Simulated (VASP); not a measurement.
## Shielding tensors and field gradients of SnF2

What are the shielding tensors of SnF2? The cell has space group P2_12_12_1. The start is a cell from a database of measured crystal structures.

Calculated with VASP 6.6.1; LDA; plane waves and PAW (Sn_d, F), in the first sound run; inputs show where later runs differ.

**1. The structure**

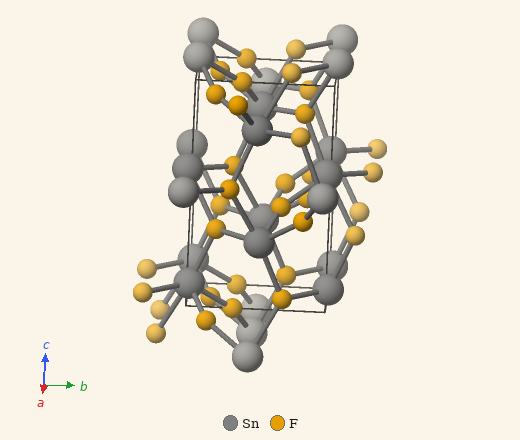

Start, viewed slightly off an axis; tin grey, fluorine orange. 2×1×1 cells are drawn. Some periodic images of atoms are drawn too.

As a file:

```xyz
12
Lattice="4.9889 0.0000 0.0000 0.0000 5.1392 0.0000 0.0000 0.0000 8.4777" Properties=species:S:1:pos:R:3 pbc="T T T"
Sn    3.6219    2.6878    3.1367
Sn    3.8614    2.4514    7.3756
Sn    1.1275    5.0210    5.3410
Sn    1.3670    0.1182    1.1021
F     3.1031    3.6077    0.9749
F     4.3803    1.5315    5.2138
F     0.6086    4.1011    7.5028
F     1.8858    1.0381    3.2639
F     2.2899    3.4073    4.2728
F     0.2045    1.7319    0.0339
F     4.7844    4.3015    4.2049
F     2.6990    0.8377    8.4438
```

**2. Ground state**

A ground-state run shows first whether the cell has a gap, which the response steps need; its size sets how fine their mesh has to be.

File INCAR:

```
SYSTEM = SnF2
PREC = Accurate
ENCUT = 520
EDIFF = 1E-07
NELM = 100
ISMEAR = 0
SIGMA = 0.01
LREAL = .FALSE.
ALGO = Normal
GGA = CA
NBANDS = 69
LORBIT = 11
LWAVE = .FALSE.
LCHARG = .FALSE.
KPAR = 4
```

File POSCAR:

```
SnF2
1.0
    4.9889000000      0.0000000000      0.0000000000
    0.0000000000      5.1392000000      0.0000000000
    0.0000000000      0.0000000000      8.4777000000
Sn F
4 8
Direct
    0.7260000000      0.5230000000      0.3700000000
    0.7740000000      0.4770000000      0.8700000000
    0.2260000000      0.9770000000      0.6300000000
    0.2740000000      0.0230000000      0.1300000000
    0.6220000000      0.7020000000      0.1150000000
    0.8780000000      0.2980000000      0.6150000000
    0.1220000000      0.7980000000      0.8850000000
    0.3780000000      0.2020000000      0.3850000000
    0.4590000000      0.6630000000      0.5040000000
    0.0410000000      0.3370000000      0.0040000000
    0.9590000000      0.8370000000      0.4960000000
    0.5410000000      0.1630000000      0.9960000000
```

File KPOINTS:

```
Automatic mesh
0
Gamma
4 4 3
0 0 0
```

The projector-augmented-wave data sets are Sn_d and F (PBE family, release 64).

The run is started by

```sh
mpirun -np 4 vasp_std
```

Log:

```text
[banner, memory and clock lines left out]
running    4 mpi-ranks, on    1 nodes
 distrk:  each k-point on    1 cores,    4 groups
 distr:  one band on    1 cores,    1 groups

 POSCAR found type information on POSCAR SnF
 POSCAR found :  2 types and      12 ions
|                                                                             |
|               ----> ADVICE to this user running VASP <----                  |
|                                                                             |
|     You enforced a specific xc type in the INCAR file but a different       |
|     [... a line on the potential file left out ...]
|     I HOPE YOU KNOW WHAT YOU ARE DOING!                                     |
|                                                                             |

 LDA part: xc-table for (Slater(with rela. corr.)+CA(PZ))
 , standard interpolation
 POSCAR, INCAR and KPOINTS ok, starting setup
 FFT: planning ... GRIDC
 FFT: planning ... GRID_SOFT
 FFT: planning ... GRID
 WAVECAR not read
 entering main loop
       N       E                     dE             d eps       ncg     rms          rms(c)
DAV:   1     0.174979847122E+04    0.17498E+04   -0.52477E+04  2838   0.226E+03
DAV:   2     0.308781732974E+03   -0.14410E+04   -0.13667E+04  2716   0.716E+02
DAV:   3    -0.359059938822E+02   -0.34469E+03   -0.33026E+03  2721   0.275E+02
DAV:   4    -0.664215602691E+02   -0.30516E+02   -0.30043E+02  2872   0.886E+01
DAV:   5    -0.674091072201E+02   -0.98755E+00   -0.98354E+00  2716   0.173E+01    0.138E+01
DAV:   6    -0.619387613022E+02    0.54703E+01   -0.19249E+01  3542   0.280E+01    0.595E+00
DAV:   7    -0.618310455889E+02    0.10772E+00   -0.17292E+00  2624   0.565E+00    0.317E+00
DAV:   8    -0.617138216794E+02    0.11722E+00   -0.26116E-01  3209   0.283E+00    0.767E-01
DAV:   9    -0.617054055326E+02    0.84161E-02   -0.30713E-02  3676   0.143E+00    0.239E-01
DAV:  10    -0.617061427195E+02   -0.73719E-03   -0.74071E-03  2901   0.576E-01    0.114E-01
DAV:  11    -0.617063663098E+02   -0.22359E-03   -0.77345E-04  2834   0.132E-01    0.478E-02
DAV:  12    -0.617063633489E+02    0.29608E-05   -0.20307E-04  3316   0.117E-01    0.297E-02
DAV:  13    -0.617063658070E+02   -0.24581E-05   -0.47826E-05  2791   0.355E-02    0.199E-02
DAV:  14    -0.617063621671E+02    0.36398E-05   -0.28152E-05  3164   0.365E-02    0.385E-03
DAV:  15    -0.617063623458E+02   -0.17862E-06   -0.39511E-06  2839   0.136E-02    0.233E-03
DAV:  16    -0.617063623528E+02   -0.70377E-08   -0.69103E-07  2439   0.557E-03
   1 F= -.61706362E+02 E0= -.61706362E+02  d E =-.386138E-22
```

Wall time 47 s (4 MPI ranks of AMD EPYC 9R45, shared host); peak memory 1.4 GiB; 3 min of CPU time.

Lines that name or quote the potential files are left out of all logs, and their timing lines are given in words.

OUTCAR, selected parts (step 2):

```text
ion  position               nearest neighbor table
   1  0.726  0.523  0.370-   9 1.89  11 2.26   8 2.40   5 2.41   6 2.50
   2  0.774  0.477  0.870-  10 1.89  12 2.26   7 2.40   6 2.41   5 2.50
   3  0.226  0.977  0.630-  11 1.89   9 2.26   6 2.40   7 2.41   8 2.50
   4  0.274  0.023  0.130-  12 1.89  10 2.26   5 2.40   8 2.41   7 2.50
   5  0.622  0.702  0.115-   4 2.40   1 2.41   2 2.50
   6  0.878  0.298  0.615-   3 2.40   2 2.41   1 2.50
   7  0.122  0.798  0.885-   2 2.40   3 2.41   4 2.50
   8  0.378  0.202  0.385-   1 2.40   4 2.41   3 2.50
   9  0.459  0.663  0.504-   1 1.89   3 2.26
  10  0.041  0.337  0.004-   2 1.89   4 2.26
  11  0.959  0.837  0.496-   3 1.89   1 2.26
  12  0.541  0.163  0.996-   4 1.89   2 2.26

  LATTYP: Found a simple orthorhombic cell.
 ALAT       =     4.9889000000
 B/A-ratio  =     1.0301268817
 C/A-ratio  =     1.6993124737

 Subroutine GETGRP returns: Found  4 space group operations
 (whereof  1 operations were pure point group operations)

The static configuration has the point symmetry C_1 .
 The point group associated with its full space group is D_2 .

 Found     18 irreducible k-points:

   k-points           NKPTS =     18   k-points in BZ     NKDIM =     18   number of bands    NBANDS=     69

   dimension x,y,z NGX =    40 NGY =   40 NGZ =   64
   dimension x,y,z NGXF=    80 NGYF=   80 NGZF=  128

   ENCUT  =  520.0 eV  38.22 Ry    6.18 a.u.   9.28  9.56 15.76*2*pi/ulx,y,z

   NELECT =     112.0000    total number of electrons

 k-points in reciprocal lattice and weights: Automatic mesh
   0.00000000  0.00000000  0.00000000       0.021
   0.25000000  0.00000000  0.00000000       0.042
   0.50000000  0.00000000  0.00000000       0.021
   0.00000000  0.25000000  0.00000000       0.042
   0.25000000  0.25000000  0.00000000       0.083
   0.50000000  0.25000000  0.00000000       0.042
   0.00000000  0.50000000  0.00000000       0.021
   0.25000000  0.50000000  0.00000000       0.042
   0.50000000  0.50000000  0.00000000       0.021
[...]
0.25000000  0.50000000  0.33333333       0.083
   0.50000000  0.50000000  0.33333333       0.042

 average (electrostatic) potential at core
       1-103.1394       2-103.1394       3-103.1394       4-103.1394       5 -75.7312
       6 -75.7312       7 -75.7312       8 -75.7312       9 -77.0692      10 -77.0692
      11 -77.0692      12 -77.0692

 E-fermi :   2.2883

 k-point     1 :       0.0000    0.0000    0.0000
  band No.  band energies     occupation
    ...
     52      -0.7809      2.00000
     53      -0.6871      2.00000
     54       1.5100      2.00000
     55       1.8311      2.00000
     56       2.2231      2.00000
     57       5.4404      0.00000
     58       5.9141      0.00000
     59       6.7493      0.00000
     60       6.9944      0.00000
     61       7.5198      0.00000
    ...

 k-point     2 :       0.2500    0.0000    0.0000
  band No.  band energies     occupation
    ...
     52      -0.7381      2.00000
     53      -0.2667      2.00000
     54       1.7066      2.00000
     55       1.7979      2.00000
     56       1.9082      2.00000
     57       5.7068      0.00000
     58       5.8217      0.00000
     59       6.0818      0.00000
     60       6.7369      0.00000
     61       7.6570      0.00000
    ...

 k-point     3 :       0.5000    0.0000    0.0000
  band No.  band energies     occupation
    ...
     52      -0.7891      2.00000
     53       0.8326      2.00000
     54       0.8326      2.00000
     55       1.9425      2.00000
     56       1.9425      2.00000
     57       5.5934      0.00000
     58       5.5934      0.00000
     59       6.4555      0.00000
     60       6.4555      0.00000
     61       7.2736      0.00000
    ...

  Total        8.3535171      3.0850582      2.0381361      0.0000000      0.0000000      0.0000000
  in kB       61.5745983     22.7402684     15.0233025      0.0000000      0.0000000      0.0000000
  external PRESSURE =      33.1127231 kB  Pullay stress =       0.0000000 kB

  energy-cutoff  :      520.00
  volume of cell :      217.36
      direct lattice vectors                 reciprocal lattice vectors
     4.988900000  0.000000000  0.000000000     0.200444988  0.000000000  0.000000000
     0.000000000  5.139200000  0.000000000     0.000000000  0.194582814  0.000000000
     0.000000000  0.000000000  8.477700000     0.000000000  0.000000000  0.117956521

 POSITION                                       TOTAL-FORCE (eV/Angst)
 -----------------------------------------------------------------------------------
      3.62194      2.68780      3.13675         2.015893     -2.109883     -1.357385
      3.86141      2.45140      7.37560        -2.015893      2.109883     -1.357385
      1.12749      5.02100      5.34095         2.015893      2.109883      1.357385
      1.36696      0.11820      1.10210        -2.015893     -2.109883      1.357385
      3.10310      3.60772      0.97494        -0.297043      0.020787      0.180176
      4.38025      1.53148      5.21379         0.297043     -0.020787      0.180176
      0.60865      4.10108      7.50276        -0.297043     -0.020787     -0.180176
      1.88580      1.03812      3.26391         0.297043      0.020787     -0.180176
      2.28991      3.40729      4.27276        -1.865258      1.060369      1.457034
      0.20454      1.73191      0.03391         1.865258     -1.060369      1.457034
      4.78436      4.30151      4.20494        -1.865258     -1.060369     -1.457034
      2.69899      0.83769      8.44379         1.865258      1.060369     -1.457034
 -----------------------------------------------------------------------------------
    total drift:                                0.000000      0.000001      0.000000

  FREE ENERGIE OF THE ION-ELECTRON SYSTEM (eV)
  ---------------------------------------------------
  free  energy   TOTEN  =       -61.7063623528 eV

  energy  without entropy=      -61.7063623528  energy(sigma->0) =      -61.70636235

 total charge
# of ion       s       p       d       tot
------------------------------------------
    1        1.382   0.621  10.097  12.100
    2        1.382   0.621  10.097  12.100
    3        1.382   0.621  10.097  12.100
    4        1.382   0.621  10.097  12.100
    5        1.737   4.287   0.000   6.024
    6        1.737   4.287   0.000   6.024
    7        1.737   4.287   0.000   6.024
    8        1.737   4.287   0.000   6.024
    9        1.740   4.363   0.000   6.104
   10        1.740   4.363   0.000   6.104
   11        1.740   4.363   0.000   6.104
   12        1.740   4.363   0.000   6.104
--------------------------------------------------
tot         19.438  37.085  40.388  96.911

[... 3 further parts left out ...]
```

The gap is read on the k-mesh alone, so it is an upper bound where the band edges lie off the mesh. The PAW data sets were made with PBE, though LDA sets exist; this is a small mismatch.

A gap read on the k-mesh alone can miss the band edges.

Numbers from this step:

| Quantity | Value |
| --- | --- |
| free energy (TOTEN) | -61.7064 eV |
| Fermi energy | 2.288 eV |
| pressure | 3.311 GPa |
| gap on the k-mesh | 2.786 eV |
| least direct gap on the k-mesh | 3.217 eV |

The cell has a gap of 2.79 eV on this mesh and a pressure of +3.3 GPa, which holds the misfit of the given cell and coordinates with this functional, and any error of cutoff, mesh and data sets. Spin-orbit coupling is left out, which can shift or reorder these edges. Forces of up to 3.2 eV/Å remain in these settings, which points to faulty coordinates in the entry.

(Part 1 of 3 ends here.)

[Lines on the potential files, build, host, timing and source positions are cut from VASP's logs without a mark.]

[Logs are printed without paths, hosts, clocks, repeated set-up lines and the standing remarks that a program may print on its own settings, such as how far it seeks lower states.]

[Hosts, paths, dates, database ids (printed as entryN), source tags and the programs' standing remarks are cut or masked in the printed files.]
